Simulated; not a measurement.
## Au: single-point calculation

- system: Au (Im-3m, 1 atom in the cell)
- method: DFT, LDA, plane waves, PAW, no spin polarisation

The structure derives from a Materials Project entry.

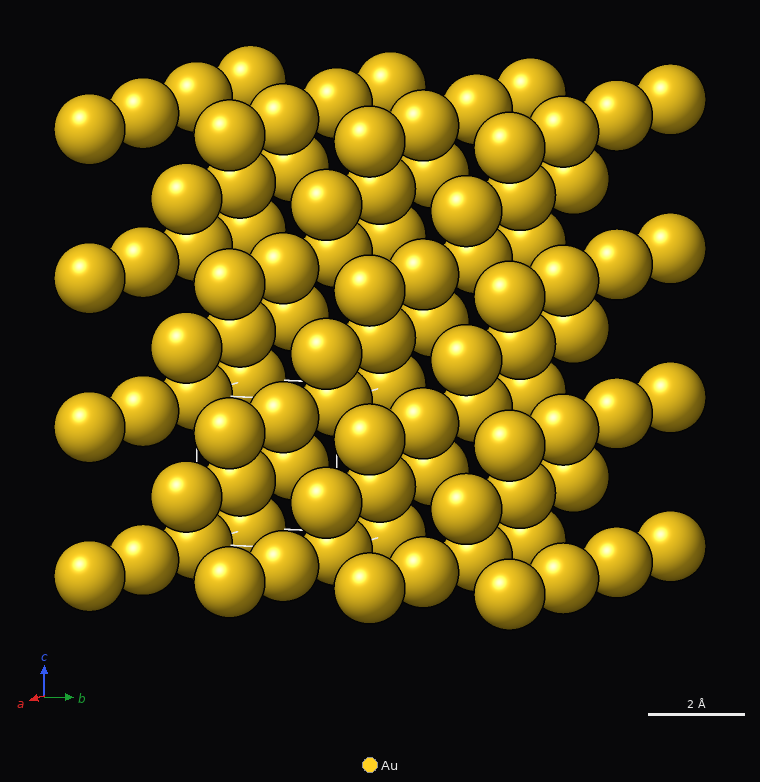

**Figure 1.** The input geometry (spheres-only view of the cell 2 times as large as that of the calculation, set on its symmetry axes, repeated 3 × 3 × 3, seen slightly off an axis).

Key numbers:

- outcome: converged
- space group (tolerance 0.01 Å): Im-3m (229)
- electrons treated: 19
- free energy: −12864.8817 eV
- Fermi energy: 23.211 eV
- gap on the k-point mesh: none (metallic)
- pressure: 18.00 GPa
- largest force (length of the vector): under 0.001 eV/Å
- hardware: 1 thread of Arm Neoverse V1, 24 GiB of memory available, shared host
- wall time: 3.4 s
- peak memory: 0.31 GiB

Settings chosen away from the usual ones: accuracy set to high; basis.ecutwfc removed. Results for this metal are sensitive to the k-point mesh. Spin–orbit coupling is left out, which matters for Au. The cell is under a pressure of 18.0 GPa at this level, so it is not at its equilibrium volume.

Input file:
```yaml
crystal:
  lattice:
    - [-1.5675186894, 1.5675186894, 1.5675186894]
    - [1.5675186894, -1.5675186894, 1.5675186894]
    - [1.5675186894, 1.5675186894, -1.5675186894]
  atoms:
    - { symbol: Au, position: [0.0, 0.0, 0.0] }
kpoints:
  mp_grid: { grid: [20, 20, 20] }
hamiltonian:
  xc: lda
scf:
  occupations: { method: fermi_dirac, width: 0.15 }
output:
  forces: true
  eigenvalues: true
  stress: true
accuracy: high
```

Command:
```bash
dft run input.yaml --threads 1 --pin off --max-ram 3072MiB --backend cpu --events-out ev --progress --plain --runs-dir out
```

Log:
```
Engine: dft, aarch64-unknown-linux-gnu
Pseudopotentials: kind: paw
Pseudopotential: Au, paw, valence charge 19, recommended cutoff 420 eV (normal), Au.paw
Functional definition: SPW92
  exchange = slater_x
  correlation = pw_c
Crystal: 1 atoms, lattice volume = 15.406 Å³
Basis set: ecut = 420 eV, 321 PW (Γ)
Bands: 14, of which v1, the nominal top of the filled ones, is band 10 counted from 1 (9 counted from 0)
Symmetry: 48 space group operations
Space group: Im-3m (ITA 229), of the structure as read, at distance tolerance 2.5e-5 Å
k-points: 256 of 8000
Non-local potential: Au, projectors of the file, l = 0: 3, l = 1: 2, l = 2: 2, l = 3: 1
PAW form: soft (Blöchl's): semilocal exchange-correlation on the pseudo side does not see the compensation charge
PAW frozen core: Au, regenerated for the run's functional, and the local potential with it (the file was generated under x = pbe(κ = 0.804, μ = 0.2195149727645171), c = pbe(β = 0.06672455060314922))
PAW one-centre angular grid: Au, 590 points (default); XC on 64 Gauss nodes
Initial density: superposition of atomic densities (neutral atoms: chi_scale 0, normalization atom), corrected by the library's trained network
Initial wavefunctions: pseudopotential atomic-orbital guess
Functional: x = slater, c = lda
SCF iter   1: F=—  HF=-12864.883875 eV  |F-HF|=—  |Δ(HF+E_count)|=         —  Δρ=8.41e-3  dr2=6.54e-3  ethr=1.77e-3  ⟨swp⟩=4.6  Hψ=17520  notcnv=0
preconditioner: auto → none  [metal: Δε(μ)=0.042 eV  Ē_g=17.268 eV  σ=0.150 eV  W_gap=0.07  n_scr=0 (ndim 8)  ℏωp=31.4 eV  f_vac=0.000  D(μ)=0.22/eV (n_scr^D=0)]
SCF iter   2: F=—  HF=-12864.881829 eV  |F-HF|=—  |Δ(HF+E_count)|=   2.05e-3  Δρ=3.06e-3  dr2=3.87e-4  ethr=3.44e-5  ⟨swp⟩=2.3  Hψ=6601  notcnv=0
SCF iter   3: F=—  HF=-12864.881702 eV  |F-HF|=—  |Δ(HF+E_count)|=   1.26e-4  Δρ=1.50e-3  dr2=6.74e-5  ethr=2.03e-6  ⟨swp⟩=2.8  Hψ=5974  notcnv=0
SCF iter   4: F=—  HF=-12864.881686 eV  |F-HF|=—  |Δ(HF+E_count)|=   1.69e-5  Δρ=3.41e-4  dr2=3.32e-6  ethr=3.55e-7  ⟨swp⟩=1.2  Hψ=3610  notcnv=0
iter 5 did not close the SCF: its close was put off for the readings that it lacked (scf_convergence_deferred on its scf_iter line)
SCF iter   5: F=-12864.881685 eV  HF=-12864.881685 eV  |F-HF|=1.03e-8  |Δ(HF+E_count)|=   4.57e-7  Δρ=3.23e-5  dr2=3.72e-8  ethr=1.75e-8  ⟨swp⟩=1.8  Hψ=3787  notcnv=0
iter 6 met the thresholds in force, and the SCF goes on for the forces or the stress (scf.convergence.dr2_threshold)
SCF iter   6: F=-12864.881685 eV  HF=-12864.881685 eV  |F-HF|=4.55e-11  |Δ(HF+E_count)|=   4.45e-9  Δρ=2.01e-6  dr2=1.57e-10  ethr=1.96e-10  ⟨swp⟩=2.4  Hψ=11034  notcnv=0
SCF iter   7: F=-12864.881685 eV  HF=-12864.881685 eV  |F-HF|=1.82e-12  |Δ(HF+E_count)|=  7.28e-12  Δρ=8.13e-8  dr2=1.80e-13  ethr=1.00e-12  ⟨swp⟩=5.0  Hψ=13395  notcnv=0
SCF 1 converged in 7 iterations: F = -12864.881685 eV  dr2 = 1.80e-13
  greatest PAW one-centre occupation: 1.002 electrons in one spin orbital (limit 2), on the Au atom at site 0 (counted from 0), in its partial waves of l = 0
SCF converged after 7 iterations
Free energy (F): -12864.881685 eV
Harris-Foulkes:  -12864.881685 eV  (|F-HF|=1.82e-12)
Internal energy: -12864.864703 eV  (E = F + TS)
E sigma→0 (E₀):  -12864.873194 eV
Entropy (-TS):   -0.016982 eV (-16.982 meV/atom)
Fermi energy:    23.210934 eV
--- Per-component energies (eV) ---
  E_band       = -167.502561
  E_kinetic    = 607.865503
  E_local      = -1558.646059  (includes V_loc(G=0)·N_el)
  E_nonlocal   = 81.081544
  E_hartree    = 673.036134
  E_xc         = -228.133958
  E_vxc        = -276.875268  (∫ρ·V_xc dr)
  E_paw        = -9423.446729  (= ΣΔE_a)
  E_vpaw       = -367.001807  (= ΣTr[D̂ρ^β])
  E_aug_tail   = 0.001256  (compensation charges beyond the density's cutoff)
  E_ewald      = -3017.145112
  E_core_change = 0.522718  (= ΣΔE_core)
  E_smearing   = -0.016982  (= −TS)
  E_closure    = 0.000000  (closes the sum)
  Σ components = -12864.881685   (vs F -12864.881685, Δ=0.00e0)
--- Forces (eV/Å), atoms counted from 1 ---
  atom   1  Au    -0.00000000    -0.00000000     0.00000000
  max |Σ_I F_I| component: 2.01e-31 eV/Å
--- Stress (GPa, compression-positive) ---
       18.002787       0.000000      -0.000000
        0.000000      18.002787       0.000000
        0.000000      -0.000000      18.002787
  P = ⅓ Tr σ = 18.0028 GPa (180.028 kbar)
--- Band table (eV; the first three rows and the last of 256) ---
  k-point 0: bands = ["-82.7963", "-33.9753", "-33.9753", "-33.9753", "12.1499", "17.7253", "17.7253", "17.7253", "20.0352", "20.0352", "39.6114", "39.6114", "39.6114", "49.2751"]
  k-point 1: bands = ["-82.7957", "-33.9837", "-33.9783", "-33.9752", "12.2522", "17.6890", "17.7275", "17.8026", "19.9889", "20.0378", "39.6530", "39.6616", "39.7520", "47.4557"]
  k-point 2: bands = ["-82.7941", "-34.0081", "-33.9870", "-33.9750", "12.5522", "17.5852", "17.7305", "18.0315", "19.8715", "20.0462", "39.6996", "39.7172", "40.1653", "45.9671"]
  k-point 255: bands = ["-82.7558", "-34.2301", "-34.2301", "-34.2301", "15.3658", "15.3658", "21.4455", "21.4455", "21.4455", "29.5476", "29.5476", "29.5476", "34.1076", "40.4449"]
```
